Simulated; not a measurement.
## Au$_{4}$Si: geometry relaxation (part 1 of 2)

System: Au$_{4}$Si (slab, 5 atoms in the cell).
Method: DFT PBE, scalar-relativistic, plane waves, PAW, no spin polarisation.

The structure derives from an entry of the Crystallography Open Database. The input holds or restrains some coordinates. Forces given for the steps count only the free coordinates.

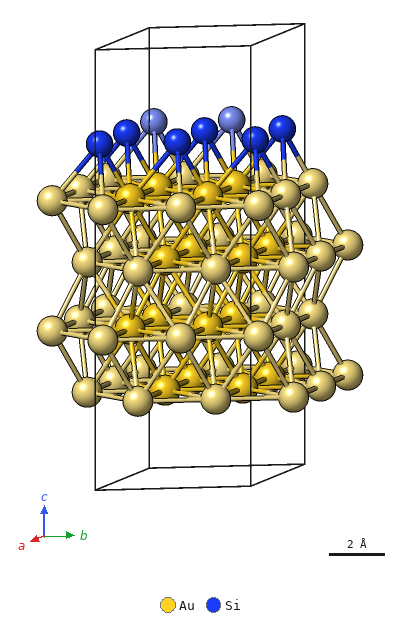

The structure as given in the input (ball-and-stick view of the 2 × 2 repeat of the cell, with the vacuum cut short, seen slightly off an axis; neighbours outside the cell are drawn fainter). An atom can appear more than once, as a periodic image.

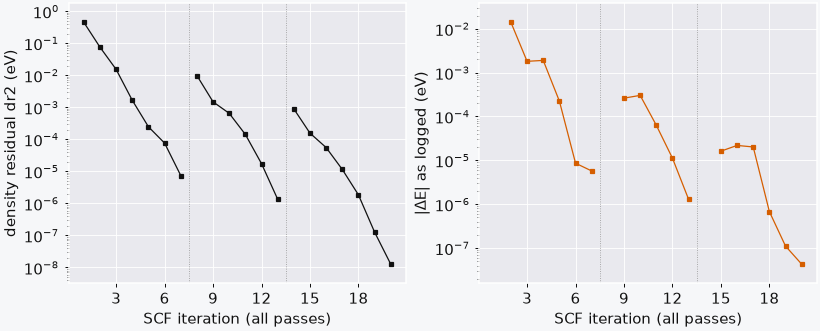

Convergence of the self-consistent field: density residual dr2 and size of the energy change against the SCF iteration. The dotted lines part the SCF passes of the relaxation: geometry steps, rejected trials and re-solves on a re-selected basis. The passes take 7, 6 and 7 iterations.

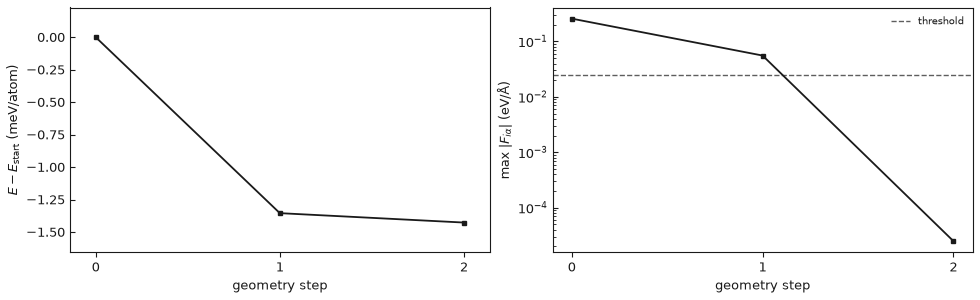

Progress of the restrained relaxation, step by step (the first geometry is step 0 here and step 1 in the log).

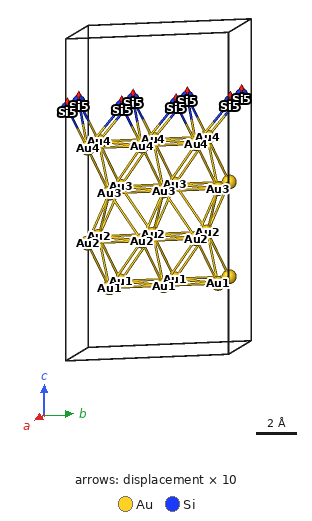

The starting structure with the displacements as red arrows, magnified 10 times (ball-and-stick view of the 2 × 3 repeat of the cell, with the vacuum cut short, seen slightly off an axis). The energy falls by 1.4 meV per atom in 2 geometry steps. The largest force component goes from 0.26 to under 0.0001 eV/Å. The largest move is that of Si5, 0.057 Å. Au stays in place. The lattice vectors keep their values. Distances before and after: Au4–Si5 2.494 → 2.543 Å. (Atoms are counted from 1 in the order of the input.)

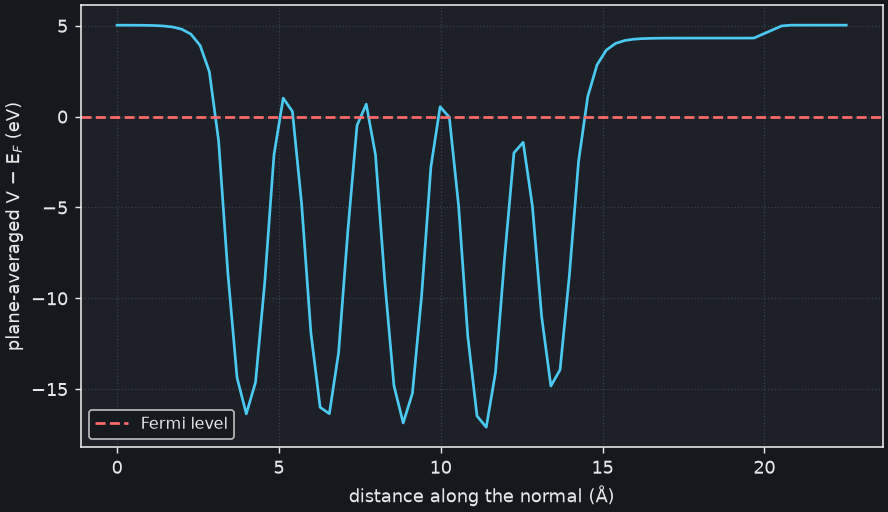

Plane average of the electrostatic potential energy of an electron across the cell, from the Fermi level. The vacuum level lies 4.32 eV above the Fermi level on the upper side and 5.04 eV on the lower.

The input that produced these results follows, with the program's output.

Input:
```yaml
crystal:
  lattice:
    - [2.9169687763, 0.0, 0.0]
    - [-1.4584843881, 2.5261690623, 0.0]
    - [0.0, 0.0, 22.8148911835]
  atoms:
    - { symbol: Au, position: [0.3333333333, 0.6666666667, 0.1753240885] }
    - { symbol: Au, position: [0.6666666667, 0.3333333333, 0.2824910398] }
    - { symbol: Au, position: [0.3333333333, 0.6666666667, 0.3882072902] }
    - { symbol: Au, position: [0.6666666667, 0.3333333333, 0.4959432457] }
    - { symbol: Si, position: [0.8333333333, 1.0, 0.5895831608] }
basis:
  ecutwfc: 420
kpoints:
  mp_grid: { grid: [9, 9, 1] }
hamiltonian:
  xc: pbe
scf:
  occupations: { method: gaussian, width: 0.1 }
output:
  forces: true
  eigenvalues: true
relax:
  adjacent_minimum: "off"
  f_tol: 0.025
  max_steps: 16
  constraints: [{ sites: [0, 1, 2, 3] }, { sites: [4], fix: xy }]
efield:
  axis: 3
  dipole_correction: true
  ramp_width: 0.04
```

Launch command:
```bash
dft run input.yaml --threads 1 --pin off --max-ram 3072MiB --backend cpu --events-out ev --progress --plain --runs-dir out
```

Log:
```
Engine: dft, aarch64-unknown-linux-gnu
Pseudopotentials: kind: paw
Pseudopotential: Au, paw, valence charge 19, recommended cutoff 420 eV (normal), Au.paw
Pseudopotential: Si, paw, valence charge 4, recommended cutoff 420 eV (normal), Si.paw
Functional definition: PBE
  parameter kappa = 0.804
  parameter beta = 0.06672455060314922
  exchange = pbe_x(kappa = kappa, mu = beta*pi^2/3)
  correlation = pbe_c(beta = beta)
Crystal: 5 atoms, lattice volume = 168.117 Å³
Basis set: ecut = 420 eV, 3245 PW (Γ), exchange–correlation on 40×40×320 points (8 copies of the dense FFT grid, shifted against one another)
Bands: 48, of which v1, the nominal top of the filled ones, is band 40 counted from 1 (39 counted from 0)
Symmetry: 1 space group operations
Space group: P1 (ITA 1), of the structure as read, at distance tolerance 5.5e-5 Å
k-points: 41 of 81 (time reversal used)
Non-local potential: Au, projectors of the file, l = 0: 3, l = 1: 2, l = 2: 2, l = 3: 1
Non-local potential: Si, projectors of the file, l = 0: 2, l = 1: 2, l = 2: 2
PAW form: soft (Blöchl's): semilocal exchange-correlation on the pseudo side does not see the compensation charge
PAW one-centre angular grid: Au, 590 points (default); XC on 64 Gauss nodes
PAW one-centre angular grid: Si, 110 points (default); XC on 64 Gauss nodes
Initial density: superposition of atomic densities (neutral atoms: chi_scale 0, normalization atom), corrected by the library's trained network
Initial wavefunctions: pseudopotential atomic-orbital guess
Functional: x = pbe(κ = 0.804, μ = 0.2195149727645171), c = pbe(β = 0.06672455060314922)
SCF iter   1: F=—  HF=-53231.973506 eV  |F-HF|=—  |Δ(HF+E_count)|=         —  Δρ=3.95e-3  dr2=4.48e-1  ethr=1.77e-3  p=0.014 e·Å  D=1.48e-2 V/Å  ΔV_dip=-0.34 eV  dr2_dipole=5.46e-2  V_vac-E_F(+/−)=4.26/4.60 eV  ⟨swp⟩=8.7  Hψ=8640  notcnv=0  defer=20
efield: sawtooth ramp at fractional position 0.8625 (placed from the atoms, in the widest stretch of the axis that holds none; the zero of the levels goes with the place), width 0.0400; the density the first Hamiltonian is built on has a dipole p = 0.014 e·Å; the dipole correction subtracts the counter field D = 1.48e-2 V/Å, which shifts the + side's vacuum level by -0.34 eV against the − side's; the planar-averaged density in the ramp window peaks in size at 9.5e-5 e/Å³
preconditioner: auto → LDOS  [metal: Δε(μ)=0.020 eV  Ē_g=8.138 eV  σ=0.100 eV  W_gap=0.12  n_scr=16 (ndim 8)  ℏωp=19.8 eV  f_vac=0.439  D(μ)=3.65/eV (n_scr^D=14)  β→1.0]
SCF iter   2: F=—  HF=-53231.959486 eV  |F-HF|=—  |Δ(HF+E_count)|=   1.40e-2  Δρ=2.01e-3  dr2=7.52e-2  ethr=5.60e-4  p=0.022 e·Å  D=2.38e-2 V/Å  ΔV_dip=-0.54 eV  dr2_dipole=1.04e-2  V_vac-E_F(+/−)=4.39/4.93 eV  ⟨swp⟩=1.5  Hψ=2354  notcnv=0  defer=54
SCF iter   3: F=—  HF=-53231.957674 eV  |F-HF|=—  |Δ(HF+E_count)|=   1.81e-3  Δρ=1.56e-3  dr2=1.52e-2  ethr=9.40e-5  p=0.026 e·Å  D=2.75e-2 V/Å  ΔV_dip=-0.63 eV  dr2_dipole=7.49e-4  V_vac-E_F(+/−)=4.37/4.99 eV  ⟨swp⟩=2.8  Hψ=2960  notcnv=0  defer=54
SCF iter   4: F=—  HF=-53231.955772 eV  |F-HF|=—  |Δ(HF+E_count)|=   1.90e-3  Δρ=6.11e-4  dr2=1.65e-3  ethr=1.90e-5  p=0.027 e·Å  D=2.86e-2 V/Å  ΔV_dip=-0.65 eV  dr2_dipole=2.50e-4  V_vac-E_F(+/−)=4.39/5.05 eV  ⟨swp⟩=2.0  Hψ=2981  notcnv=0  defer=63
SCF iter   5: F=—  HF=-53231.955548 eV  |F-HF|=—  |Δ(HF+E_count)|=   2.24e-4  Δρ=1.76e-4  dr2=2.46e-4  ethr=2.07e-6  p=0.027 e·Å  D=2.85e-2 V/Å  ΔV_dip=-0.65 eV  dr2_dipole=7.81e-5  V_vac-E_F(+/−)=4.39/5.04 eV  ⟨swp⟩=2.0  Hψ=2910  notcnv=0  defer=67
SCF iter   6: F=—  HF=-53231.955540 eV  |F-HF|=—  |Δ(HF+E_count)|=   8.61e-6  Δρ=8.78e-5  dr2=7.62e-5  ethr=3.08e-7  p=0.027 e·Å  D=2.86e-2 V/Å  ΔV_dip=-0.65 eV  dr2_dipole=2.17e-5  V_vac-E_F(+/−)=4.39/5.04 eV  ⟨swp⟩=2.0  Hψ=2760  notcnv=0  defer=67
SCF iter   7: F=-53231.955526 eV  HF=-53231.955534 eV  |F-HF|=8.32e-6  |Δ(HF+E_count)|=   5.73e-6  Δρ=3.37e-5  dr2=7.41e-6  ethr=1.95e-8  p=0.027 e·Å  D=2.86e-2 V/Å  ΔV_dip=-0.65 eV  dr2_dipole=2.22e-6  V_vac-E_F(+/−)=4.39/5.04 eV  ⟨swp⟩=12.2  Hψ=9840  notcnv=0
SCF 1 converged in 7 iterations: F = -53231.955526 eV  dr2 = 7.41e-6
  greatest PAW one-centre occupation: 1.000 electrons in one spin orbital (limit 2), on the Au atom at site 3 (counted from 0), in its partial waves of l = 0
relax step   1: F+E_penalty+E_count = -53231.95552573 eV  Δ(F+E_penalty+E_count) = +0.000e0 eV  max|allowed force component| = 2.581e-1 eV/Å  Δτ_max = 0.0000 Å  (7 SCF iters, dr2 threshold 1.56e-5 eV, accepted)
Initial density: handed on by an earlier stage of this run
Initial wavefunctions: those handed on with the density
iter 1 solved again at ethr=1.21e-5 eV; its pass at ethr=3.10e-3 eV (dr2=9.70e-3 eV) is discarded
SCF iter   1: F=—  HF=-53231.962942 eV  |F-HF|=—  |Δ(HF+E_count)|=         —  Δρ=1.01e-3  dr2=9.77e-3  ethr=1.21e-5  p=0.027 e·Å  D=2.86e-2 V/Å  ΔV_dip=-0.65 eV  dr2_dipole=4.58e-3  V_vac-E_F(+/−)=4.38/5.04 eV  ⟨swp⟩=2.1  Hψ=6049  notcnv=0  defer=79
efield: sawtooth ramp at fractional position 0.8625 (handed on by an earlier solve), width 0.0400; the density the first Hamiltonian is built on has a dipole p = 0.027 e·Å; the dipole correction subtracts the counter field D = 2.86e-2 V/Å, which shifts the + side's vacuum level by -0.65 eV against the − side's; the planar-averaged density in the ramp window peaks in size at 1.7e-5 e/Å³
preconditioner: auto → LDOS  [metal: Δε(μ)=0.021 eV  Ē_g=8.156 eV  σ=0.100 eV  W_gap=0.12  n_scr=16 (ndim 8)  ℏωp=19.8 eV  f_vac=0.438  D(μ)=4.04/eV (n_scr^D=14)  β→1.0]
SCF iter   2: F=—  HF=-53231.962680 eV  |F-HF|=—  |Δ(HF+E_count)|=   2.62e-4  Δρ=7.04e-4  dr2=1.48e-3  ethr=1.21e-5  p=0.028 e·Å  D=2.99e-2 V/Å  ΔV_dip=-0.68 eV  dr2_dipole=7.18e-7  V_vac-E_F(+/−)=4.36/5.04 eV  ⟨swp⟩=2.0  Hψ=2886  notcnv=0  defer=79
SCF iter   3: F=—  HF=-53231.962377 eV  |F-HF|=—  |Δ(HF+E_count)|=   3.03e-4  Δρ=3.01e-4  dr2=6.48e-4  ethr=1.85e-6  p=0.028 e·Å  D=3.03e-2 V/Å  ΔV_dip=-0.69 eV  dr2_dipole=1.22e-4  V_vac-E_F(+/−)=4.35/5.04 eV  ⟨swp⟩=2.1  Hψ=3457  notcnv=0  defer=79
SCF iter   4: F=—  HF=-53231.962314 eV  |F-HF|=—  |Δ(HF+E_count)|=   6.32e-5  Δρ=1.19e-4  dr2=1.42e-4  ethr=8.10e-7  p=0.028 e·Å  D=3.05e-2 V/Å  ΔV_dip=-0.70 eV  dr2_dipole=3.07e-5  V_vac-E_F(+/−)=4.34/5.04 eV  ⟨swp⟩=2.0  Hψ=2340  notcnv=0  defer=79
SCF iter   5: F=—  HF=-53231.962303 eV  |F-HF|=—  |Δ(HF+E_count)|=   1.12e-5  Δρ=3.83e-5  dr2=1.74e-5  ethr=1.78e-7  p=0.028 e·Å  D=3.07e-2 V/Å  ΔV_dip=-0.70 eV  dr2_dipole=8.01e-7  V_vac-E_F(+/−)=4.34/5.04 eV  ⟨swp⟩=1.8  Hψ=2417  notcnv=0  defer=79
SCF iter   6: F=-53231.962300 eV  HF=-53231.962301 eV  |F-HF|=1.14e-6  |Δ(HF+E_count)|=   1.29e-6  Δρ=1.02e-5  dr2=1.35e-6  ethr=5.20e-9  p=0.029 e·Å  D=3.07e-2 V/Å  ΔV_dip=-0.70 eV  dr2_dipole=1.34e-7  V_vac-E_F(+/−)=4.34/5.04 eV  ⟨swp⟩=13.5  Hψ=9506  notcnv=0
SCF 2 converged in 6 iterations: F = -53231.962300 eV  dr2 = 1.35e-6
relax step   2: F+E_penalty+E_count = -53231.96230017 eV  Δ(F+E_penalty+E_count) = -6.774e-3 eV  max|allowed force component| = 5.565e-2 eV/Å  Δτ_max = 0.0437 Å  (6 SCF iters, dr2 threshold 4.16e-6 eV, accepted)
```

Run time: the PBE relaxation behind this (5 atoms in its input) needed 99 s on one thread of Arm Neoverse V1, with a peak memory of 0.51 GiB. The host was shared, so the time is rough. The program was a development build.
